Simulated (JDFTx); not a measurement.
## Run report: CaHBr, geometry relaxation (part 1 of 3)

System: CaHBr (6 atoms in the cell).
Method: Kohn-Sham DFT of a periodic cell, PBEsol, PseudoDojo-SR-PBEsol-0.4.1-standard, no spin polarisation (JDFTx 1.7.0 (patched build)).

The structure derives from an entry of the Crystallography Open Database.

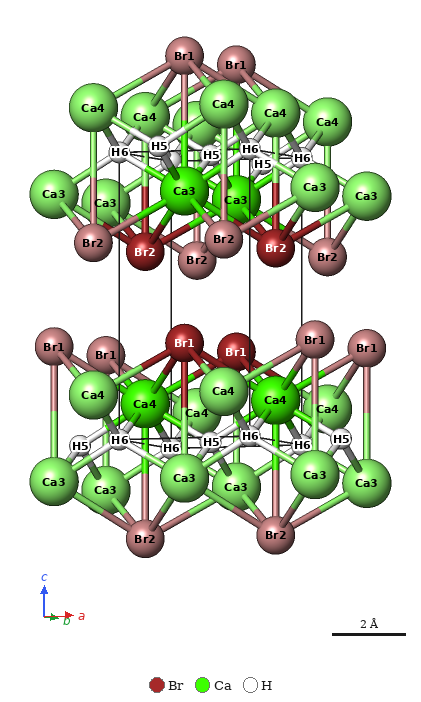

The structure as given in the input (ball-and-stick view of the cell of the calculation, seen at an oblique angle; neighbours outside the cell are drawn fainter; atoms are numbered from 1 in the order of the input). An atom can appear more than once, as a periodic image.

**The input**
```
lattice \
    7.2905633888     0.0000000000     0.0000000000 \
    0.0000000000     7.2905633888     0.0000000000 \
    0.0000000000     0.0000000000    14.9496233719
coords-type Lattice
ion Br     0.5000000000     0.0000000000     0.3300000000 1
ion Br     0.0000000000     0.5000000000     0.6700000000 1
ion Ca     0.5000000000     0.0000000000     0.8600000000 1
ion Ca     0.0000000000     0.5000000000     0.1400000000 1
ion H      0.5000000000     0.5000000000     0.0000000000 1
ion H      0.0000000000     0.0000000000     0.0000000000 1

ion-species pseudo/Br.upf
ion-species pseudo/Ca.upf
ion-species pseudo/H.upf
elec-cutoff 36 288
elec-ex-corr gga-PBEsol
kpoint-folding 5 5 3
elec-smearing Fermi 0.0018374661
elec-n-bands 25
electronic-SCF nIterations 100 energyDiffThreshold 1e-09
electronic-minimize nIterations 30 energyDiffThreshold 1e-7
forces-output-coords Cartesian
lattice-minimize nIterations 40 energyDiffThreshold 1e-6

dump-name run.$VAR
dump End Ecomponents EigStats BandEigs Kpoints Forces Stress
```

Run as:
```bash
jdftx -c 2 -i CaHBr.in -o CaHBr.out
```

**Output**
```
*************** JDFTx 1.7.0 (patched build) ***************

Input parsed successfully to the following command list (including defaults):
[... the input with its defaults ...]

---------- Setting up symmetries ----------

Found 16 point-group symmetries of the bravais lattice
Found 16 space-group symmetries with basis
Applied RMS atom displacement 0 bohrs to make symmetries exact.

---------- Initializing the Grid ----------
R =
[      7.29056            0            0  ]
[            0      7.29056            0  ]
[            0            0      14.9496  ]
unit cell volume = 794.607
G =
[   0.861824          0          0  ]
[          0   0.861824          0  ]
[          0          0   0.420291  ]
Minimum fftbox size, Smin = [  56  56  116  ]
Chosen fftbox size, S = [  56  56  120  ]

---------- Initializing tighter grid for wavefunction operations ----------
R =
[      7.29056            0            0  ]
[            0      7.29056            0  ]
[            0            0      14.9496  ]
unit cell volume = 794.607
G =
[   0.861824          0          0  ]
[          0   0.861824          0  ]
[          0          0   0.420291  ]
Minimum fftbox size, Smin = [  40  40  84  ]
Chosen fftbox size, S = [  40  40  84  ]

---------- Exchange Correlation functional ----------
Initalized PBEsol GGA exchange.
Initalized PBEsol GGA correlation.

---------- Setting up pseudopotentials ----------
Width of ionic core gaussian charges (only for fluid interactions / plotting) set to 0

Reading pseudopotential file 'pseudo/Br.upf':
  'Br' pseudopotential, 'PBESOL' functional
  Generated using ONCVPSP code by D. R. Hamann
  7 valence electrons, 2 orbitals, 6 projectors, 1001 radial grid points, with lMax = 2
    4S    l: 0   occupation:  2.0   eigenvalue: -0.739906
    4P    l: 1   occupation:  5.0   eigenvalue: -0.288675
  Core radius for overlap checks: 1.88 bohrs.

Reading pseudopotential file 'pseudo/Ca.upf':
  'Ca' pseudopotential, 'PBESOL' functional
  Generated using ONCVPSP code by D. R. Hamann
  10 valence electrons, 3 orbitals, 6 projectors, 1001 radial grid points, with lMax = 2
    3S    l: 0   occupation:  2.0   eigenvalue: -1.725673
    3P    l: 1   occupation:  6.0   eigenvalue: -1.027123
    4S    l: 0   occupation:  2.0   eigenvalue: -0.138355
  Core radius for overlap checks: 1.78 bohrs.

Reading pseudopotential file 'pseudo/H.upf':
  'H' pseudopotential, 'PBESOL' functional
  Generated using ONCVPSP code by D. R. Hamann
  1 valence electrons, 1 orbitals, 3 projectors, 1001 radial grid points, with lMax = 1
    1S    l: 0   occupation:  1.0   eigenvalue: -0.232696
  Core radius for overlap checks: 0.96 bohrs.

Initialized 3 species with 6 total atoms.

Folded 1 k-points by 5x5x3 to 75 k-points.

---------- Setting up k-points, bands, fillings ----------
Reduced to 12 k-points under symmetry.
Computing the number of bands and number of electrons
Calculating initial fillings.
nElectrons:  36.000000   nBands: 25   nStates: 12

----- Setting up reduced wavefunction bases (one per k-point) -----
average nbasis = 8198.573 , ideal nbasis = 8197.854

---------- Setting up ewald sum ----------
Optimum gaussian width for ewald sums = 2.741168 bohr.
Real space sum over 847 unit cells with max indices [  5  5  3  ]
Reciprocal space sum over 3549 terms with max indices [  6  6  10  ]

---------- Allocating electronic variables ----------
Initializing wave functions:  linear combination of atomic orbitals
Note: number of bands (25) exceeds available atomic orbitals (20)
Br pseudo-atom occupations:   s ( 2 )  p ( 5 )
Ca pseudo-atom occupations:   s ( 2 2 )  p ( 6 )
H pseudo-atom occupations:   s ( 1 )
	FillingsUpdate:  mu: +0.300000000  nElectrons: 36.000000
LCAOMinimize: Iter:   0  F: -101.9891307969882916  |grad|_K:  2.810e-03  alpha:  1.000e+00
	FillingsUpdate:  mu: +0.300000000  nElectrons: 36.000000
LCAOMinimize: Iter:   1  F: -102.0139821483883367  |grad|_K:  3.934e-04  alpha:  8.154e-01  linmin:  5.414e-02  cgtest: -1.996e-01
	FillingsUpdate:  mu: +0.300000000  nElectrons: 36.000000
[... 5 lines of inner loops ...]
LCAOMinimize: Iter:   4  F: -102.0143026292862771  |grad|_K:  5.672e-07  alpha:  6.022e-01  linmin: -1.149e-03  cgtest: -5.111e-02
	FillingsUpdate:  mu: +0.300000000  nElectrons: 36.000000
LCAOMinimize: Iter:   5  F: -102.0143026303961875  |grad|_K:  6.032e-08  alpha:  9.201e-01  linmin:  9.605e-04  cgtest: -1.083e-02
LCAOMinimize: Converged (|Delta F|<1.000000e-06 for 2 iters).

--------- Lattice Minimization ---------

-------- Electronic minimization -----------
Will mix electronic density at each iteration.
	FillingsUpdate:  mu: +0.300000000  nElectrons: 36.000000
	FillingsUpdate:  mu: +0.257878476  nElectrons: 36.000000
SCF: Cycle:  0   F: -101.989405557526339   dF: +2.490e-02   |Residual|: 2.265e-01   |deigs|: 1.296e-01
	FillingsUpdate:  mu: +0.244022378  nElectrons: 36.000000
SCF: Cycle:  1   F: -102.196172505878280   dF: -2.068e-01   |Residual|: 9.640e-02   |deigs|: 3.121e-02
	FillingsUpdate:  mu: +0.241372349  nElectrons: 36.000000
SCF: Cycle:  2   F: -102.258533594186446   dF: -6.236e-02   |Residual|: 3.632e-02   |deigs|: 2.150e-02
	FillingsUpdate:  mu: +0.241900595  nElectrons: 36.000000
SCF: Cycle:  3   F: -102.264809193655765   dF: -6.276e-03   |Residual|: 1.268e-02   |deigs|: 8.839e-03
	FillingsUpdate:  mu: +0.243748412  nElectrons: 36.000000
SCF: Cycle:  4   F: -102.267338339571580   dF: -2.529e-03   |Residual|: 7.129e-03   |deigs|: 6.578e-03
	FillingsUpdate:  mu: +0.243493708  nElectrons: 36.000000
SCF: Cycle:  5   F: -102.267780665791975   dF: -4.423e-04   |Residual|: 2.909e-03   |deigs|: 1.262e-03
	FillingsUpdate:  mu: +0.243232597  nElectrons: 36.000000
SCF: Cycle:  6   F: -102.267924787390811   dF: -1.441e-04   |Residual|: 2.665e-03   |deigs|: 9.688e-04
	FillingsUpdate:  mu: +0.243340429  nElectrons: 36.000000
SCF: Cycle:  7   F: -102.267986228883586   dF: -6.144e-05   |Residual|: 1.330e-03   |deigs|: 9.509e-04
	FillingsUpdate:  mu: +0.243316090  nElectrons: 36.000000
SCF: Cycle:  8   F: -102.268008876598145   dF: -2.265e-05   |Residual|: 8.402e-04   |deigs|: 6.232e-04
	FillingsUpdate:  mu: +0.243367770  nElectrons: 36.000000
SCF: Cycle:  9   F: -102.268017561474807   dF: -8.685e-06   |Residual|: 5.755e-04   |deigs|: 4.722e-04
	FillingsUpdate:  mu: +0.243286065  nElectrons: 36.000000
SCF: Cycle: 10   F: -102.268020910147214   dF: -3.349e-06   |Residual|: 1.266e-04   |deigs|: 3.131e-04
	FillingsUpdate:  mu: +0.243263704  nElectrons: 36.000000
SCF: Cycle: 11   F: -102.268023697651799   dF: -2.788e-06   |Residual|: 1.667e-04   |deigs|: 3.400e-04
	FillingsUpdate:  mu: +0.243263455  nElectrons: 36.000000
SCF: Cycle: 12   F: -102.268024781915216   dF: -1.084e-06   |Residual|: 1.002e-04   |deigs|: 1.661e-04
	FillingsUpdate:  mu: +0.243251008  nElectrons: 36.000000
SCF: Cycle: 13   F: -102.268025882836383   dF: -1.101e-06   |Residual|: 6.116e-05   |deigs|: 2.546e-04
	FillingsUpdate:  mu: +0.243253358  nElectrons: 36.000000
SCF: Cycle: 14   F: -102.268026307398856   dF: -4.246e-07   |Residual|: 2.150e-05   |deigs|: 1.266e-04
	FillingsUpdate:  mu: +0.243240763  nElectrons: 36.000000
SCF: Cycle: 15   F: -102.268026755400996   dF: -4.480e-07   |Residual|: 4.053e-05   |deigs|: 1.608e-04
	FillingsUpdate:  mu: +0.243238204  nElectrons: 36.000000
SCF: Cycle: 16   F: -102.268026940189316   dF: -1.848e-07   |Residual|: 4.712e-05   |deigs|: 9.163e-05
	FillingsUpdate:  mu: +0.243230169  nElectrons: 36.000000
SCF: Cycle: 17   F: -102.268027145409633   dF: -2.052e-07   |Residual|: 8.331e-05   |deigs|: 1.593e-04
	FillingsUpdate:  mu: +0.243228445  nElectrons: 36.000000
SCF: Cycle: 18   F: -102.268027224306991   dF: -7.890e-08   |Residual|: 8.934e-05   |deigs|: 7.472e-05
	FillingsUpdate:  mu: +0.243227976  nElectrons: 36.000000
SCF: Cycle: 19   F: -102.268027324778444   dF: -1.005e-07   |Residual|: 8.060e-05   |deigs|: 1.139e-04
	FillingsUpdate:  mu: +0.243226984  nElectrons: 36.000000
SCF: Cycle: 20   F: -102.268027358073653   dF: -3.330e-08   |Residual|: 8.948e-05   |deigs|: 5.261e-05
	FillingsUpdate:  mu: +0.243225045  nElectrons: 36.000000
SCF: Cycle: 21   F: -102.268027399873930   dF: -4.180e-08   |Residual|: 1.044e-04   |deigs|: 1.076e-04
	FillingsUpdate:  mu: +0.243226456  nElectrons: 36.000000
SCF: Cycle: 22   F: -102.268027421653684   dF: -2.178e-08   |Residual|: 8.652e-05   |deigs|: 6.217e-05
	FillingsUpdate:  mu: +0.243225752  nElectrons: 36.000000
SCF: Cycle: 23   F: -102.268027437596714   dF: -1.594e-08   |Residual|: 9.274e-05   |deigs|: 7.452e-05
	FillingsUpdate:  mu: +0.243226921  nElectrons: 36.000000
SCF: Cycle: 24   F: -102.268027450602247   dF: -1.301e-08   |Residual|: 8.088e-05   |deigs|: 8.199e-05
	FillingsUpdate:  mu: +0.243227422  nElectrons: 36.000000
SCF: Cycle: 25   F: -102.268027457843615   dF: -7.241e-09   |Residual|: 7.433e-05   |deigs|: 5.000e-05
	FillingsUpdate:  mu: +0.243226635  nElectrons: 36.000000
SCF: Cycle: 26   F: -102.268027462721435   dF: -4.878e-09   |Residual|: 7.825e-05   |deigs|: 9.844e-05
	FillingsUpdate:  mu: +0.243227658  nElectrons: 36.000000
SCF: Cycle: 27   F: -102.268027468818616   dF: -6.097e-09   |Residual|: 6.670e-05   |deigs|: 1.235e-04
	FillingsUpdate:  mu: +0.243231480  nElectrons: 36.000000
SCF: Cycle: 28   F: -102.268027475226546   dF: -6.408e-09   |Residual|: 2.318e-05   |deigs|: 6.306e-05
	FillingsUpdate:  mu: +0.243229077  nElectrons: 36.000000
SCF: Cycle: 29   F: -102.268027474679371   dF: +5.472e-10   |Residual|: 4.529e-05   |deigs|: 6.377e-05
	FillingsUpdate:  mu: +0.243227868  nElectrons: 36.000000
SCF: Cycle: 30   F: -102.268027474625370   dF: +5.400e-11   |Residual|: 5.850e-05   |deigs|: 1.186e-04
	FillingsUpdate:  mu: +0.243229571  nElectrons: 36.000000
SCF: Cycle: 31   F: -102.268027478251540   dF: -3.626e-09   |Residual|: 3.515e-05   |deigs|: 1.516e-04
	FillingsUpdate:  mu: +0.243229085  nElectrons: 36.000000
SCF: Cycle: 32   F: -102.268027478283386   dF: -3.185e-11   |Residual|: 3.815e-05   |deigs|: 7.862e-05
	FillingsUpdate:  mu: +0.243231443  nElectrons: 36.000000
SCF: Cycle: 33   F: -102.268027480666632   dF: -2.383e-09   |Residual|: 1.765e-05   |deigs|: 2.139e-04
	FillingsUpdate:  mu: +0.243231536  nElectrons: 36.000000
SCF: Cycle: 34   F: -102.268027480917709   dF: -2.511e-10   |Residual|: 1.662e-05   |deigs|: 1.049e-04
	FillingsUpdate:  mu: +0.243232314  nElectrons: 36.000000
SCF: Cycle: 35   F: -102.268027481349833   dF: -4.321e-10   |Residual|: 1.150e-05   |deigs|: 1.078e-04
SCF: Converged (|Delta E|<1.000000e-09 for 2 iters).

Setting wave functions to eigenvectors of Hamiltonian
# Lattice vectors:
R =
[      7.29056            0            0  ]
[            0      7.29056            0  ]
[            0            0      14.9496  ]
unit cell volume = 794.607

# Strain tensor in Cartesian coordinates:
[            0            0            0  ]
[            0            0            0  ]
[            0            0            0  ]

# Stress tensor in Cartesian coordinates [Eh/a0^3]:
[  2.79081e-05            0            0  ]
[            0  2.79081e-05            0  ]
[            0            0   2.1117e-05  ]

# Ionic positions in lattice coordinates:
ion Br   0.500000000000000   0.000000000000000   0.330000000000000 1
ion Br   0.000000000000000   0.500000000000000   0.670000000000000 1
ion Ca   0.500000000000000   0.000000000000000   0.860000000000000 1
ion Ca   0.000000000000000   0.500000000000000   0.140000000000000 1
ion H   0.500000000000000   0.500000000000000   0.000000000000000 1
ion H   0.000000000000000   0.000000000000000   0.000000000000000 1

# Forces in Cartesian coordinates:
force Br   0.000000000000000  -0.000000000000000  -0.012222288301881 1
force Br  -0.000000000000000  -0.000000000000000   0.012222288301882 1
force Ca  -0.000000000000000   0.000000000000000  -0.022155171002213 1
force Ca  -0.000000000000000   0.000000000000000   0.022155171002213 1
force H   0.000000000000000  -0.000000000000000   0.000000000000000 1
force H   0.000000000000000  -0.000000000000000   0.000000000000000 1

# Energy components:
   Eewald =      -70.9498785987480289
       EH =       23.9394991322191260
     Eloc =      -84.6784569781809893
      Enl =       10.6734735143312722
      Exc =      -25.6041798780512906
 Exc_core =        7.8932268590161456
       KE =       36.4582884680639339
-------------------------------------
     Etot =     -102.2680274813498329
       TS =        0.0000000000000016
-------------------------------------
        F =     -102.2680274813498329

LatticeMinimize: Iter:   0  F: -102.268027481349833  |grad|_K:  3.599e-02

#--- Lowdin population analysis ---
# oxidation-state Br -0.628 -0.628
# oxidation-state Ca +1.570 +1.570
# oxidation-state H -0.672 -0.672

-------- Electronic minimization -----------
Will mix electronic density at each iteration.
	FillingsUpdate:  mu: +0.243232314  nElectrons: 36.000000
	FillingsUpdate:  mu: +0.249358773  nElectrons: 36.000000
SCF: Cycle:  0   F: -102.258493797662751   dF: -1.323e-02   |Residual|: 1.004e-01   |deigs|: 1.314e-03
	FillingsUpdate:  mu: +0.247862864  nElectrons: 36.000000
SCF: Cycle:  1   F: -102.266745074719694   dF: -8.251e-03   |Residual|: 3.785e-02   |deigs|: 1.503e-03
	FillingsUpdate:  mu: +0.246272358  nElectrons: 36.000000
SCF: Cycle:  2   F: -102.269060334396372   dF: -2.315e-03   |Residual|: 1.453e-02   |deigs|: 1.442e-03
	FillingsUpdate:  mu: +0.245346712  nElectrons: 36.000000
SCF: Cycle:  3   F: -102.269112128132306   dF: -5.179e-05   |Residual|: 1.219e-02   |deigs|: 9.973e-04
	FillingsUpdate:  mu: +0.245096128  nElectrons: 36.000000
SCF: Cycle:  4   F: -102.269253237894716   dF: -1.411e-04   |Residual|: 1.989e-03   |deigs|: 2.272e-04
	FillingsUpdate:  mu: +0.244700418  nElectrons: 36.000000
SCF: Cycle:  5   F: -102.269267842689146   dF: -1.460e-05   |Residual|: 9.561e-04   |deigs|: 4.318e-04
	FillingsUpdate:  mu: +0.244678118  nElectrons: 36.000000
SCF: Cycle:  6   F: -102.269269506117297   dF: -1.663e-06   |Residual|: 2.540e-04   |deigs|: 5.323e-05
	FillingsUpdate:  mu: +0.244634459  nElectrons: 36.000000
SCF: Cycle:  7   F: -102.269270107894243   dF: -6.018e-07   |Residual|: 1.347e-04   |deigs|: 5.702e-05
	FillingsUpdate:  mu: +0.244634218  nElectrons: 36.000000
SCF: Cycle:  8   F: -102.269270386113718   dF: -2.782e-07   |Residual|: 1.205e-04   |deigs|: 3.257e-05
	FillingsUpdate:  mu: +0.244630848  nElectrons: 36.000000
SCF: Cycle:  9   F: -102.269270521696271   dF: -1.356e-07   |Residual|: 1.359e-04   |deigs|: 3.119e-05
	FillingsUpdate:  mu: +0.244633954  nElectrons: 36.000000
SCF: Cycle: 10   F: -102.269270617453515   dF: -9.576e-08   |Residual|: 6.165e-05   |deigs|: 3.050e-05
	FillingsUpdate:  mu: +0.244634716  nElectrons: 36.000000
SCF: Cycle: 11   F: -102.269270667071368   dF: -4.962e-08   |Residual|: 3.768e-05   |deigs|: 2.959e-05
	FillingsUpdate:  mu: +0.244635621  nElectrons: 36.000000
SCF: Cycle: 12   F: -102.269270706337608   dF: -3.927e-08   |Residual|: 1.843e-05   |deigs|: 3.606e-05
	FillingsUpdate:  mu: +0.244637244  nElectrons: 36.000000
SCF: Cycle: 13   F: -102.269270723536124   dF: -1.720e-08   |Residual|: 1.230e-05   |deigs|: 3.167e-05
	FillingsUpdate:  mu: +0.244636388  nElectrons: 36.000000
SCF: Cycle: 14   F: -102.269270741106880   dF: -1.757e-08   |Residual|: 1.901e-05   |deigs|: 3.698e-05
	FillingsUpdate:  mu: +0.244636553  nElectrons: 36.000000
SCF: Cycle: 15   F: -102.269270746961269   dF: -5.854e-09   |Residual|: 1.903e-05   |deigs|: 3.146e-05
	FillingsUpdate:  mu: +0.244637104  nElectrons: 36.000000
SCF: Cycle: 16   F: -102.269270752698958   dF: -5.738e-09   |Residual|: 1.202e-05   |deigs|: 8.921e-05
	FillingsUpdate:  mu: +0.244637741  nElectrons: 36.000000
SCF: Cycle: 17   F: -102.269270755217775   dF: -2.519e-09   |Residual|: 3.203e-06   |deigs|: 4.628e-05
	FillingsUpdate:  mu: +0.244637933  nElectrons: 36.000000
SCF: Cycle: 18   F: -102.269270757443110   dF: -2.225e-09   |Residual|: 2.453e-06   |deigs|: 6.286e-05
	FillingsUpdate:  mu: +0.244638055  nElectrons: 36.000000
SCF: Cycle: 19   F: -102.269270758506138   dF: -1.063e-09   |Residual|: 2.183e-06   |deigs|: 2.907e-05
	FillingsUpdate:  mu: +0.244638301  nElectrons: 36.000000
SCF: Cycle: 20   F: -102.269270759786338   dF: -1.280e-09   |Residual|: 1.028e-06   |deigs|: 6.476e-05
	FillingsUpdate:  mu: +0.244638427  nElectrons: 36.000000
SCF: Cycle: 21   F: -102.269270760211725   dF: -4.254e-10   |Residual|: 1.171e-06   |deigs|: 2.937e-05
	FillingsUpdate:  mu: +0.244638541  nElectrons: 36.000000
SCF: Cycle: 22   F: -102.269270760765693   dF: -5.540e-10   |Residual|: 4.509e-07   |deigs|: 6.930e-05
SCF: Converged (|Delta E|<1.000000e-09 for 2 iters).

Setting wave functions to eigenvectors of Hamiltonian
LatticeMinimize: 	Wolfe criterion not satisfied: alpha: 1  (E-E0)/|gdotd0|: -0.959899  gdotd/gdotd0: 0.920357 (taking cubic step)

-------- Electronic minimization -----------
Will mix electronic density at each iteration.
	FillingsUpdate:  mu: +0.244638541  nElectrons: 36.000000
	FillingsUpdate:  mu: +0.253784524  nElectrons: 36.000000
SCF: Cycle:  0   F: -102.228117962118233   dF: -5.267e-02   |Residual|: 2.013e-01   |deigs|: 5.415e-03
	FillingsUpdate:  mu: +0.253200607  nElectrons: 36.000000
SCF: Cycle:  1   F: -102.261265419931888   dF: -3.315e-02   |Residual|: 7.566e-02   |deigs|: 3.324e-03
	FillingsUpdate:  mu: +0.250756231  nElectrons: 36.000000
[... 20 further cycles ...]
SCF: Cycle: 22   F: -102.271448698457263   dF: -7.410e-10   |Residual|: 1.189e-06   |deigs|: 1.334e-05
	FillingsUpdate:  mu: +0.247478492  nElectrons: 36.000000
SCF: Cycle: 23   F: -102.271448699332822   dF: -8.756e-10   |Residual|: 2.597e-06   |deigs|: 2.357e-05
SCF: Converged (|Delta E|<1.000000e-09 for 2 iters).

Setting wave functions to eigenvectors of Hamiltonian
# Lattice vectors:
R =
[      7.28491            0            0  ]
[            0      7.28491            0  ]
[            0            0      14.9409  ]
unit cell volume = 792.91

# Strain tensor in Cartesian coordinates:
[ -0.000775344            0            0  ]
[            0 -0.000775344            0  ]
[            0            0 -0.000586697  ]

# Stress tensor in Cartesian coordinates [Eh/a0^3]:
[   3.2904e-05            0            0  ]
[            0   3.2904e-05            0  ]
[            0            0  1.13638e-05  ]
```

Timing: the PBEsol cell relaxation behind this (6 atoms in its input) took 12 min of wall time on 2 threads of Arm Neoverse V2. The host was shared with other jobs.
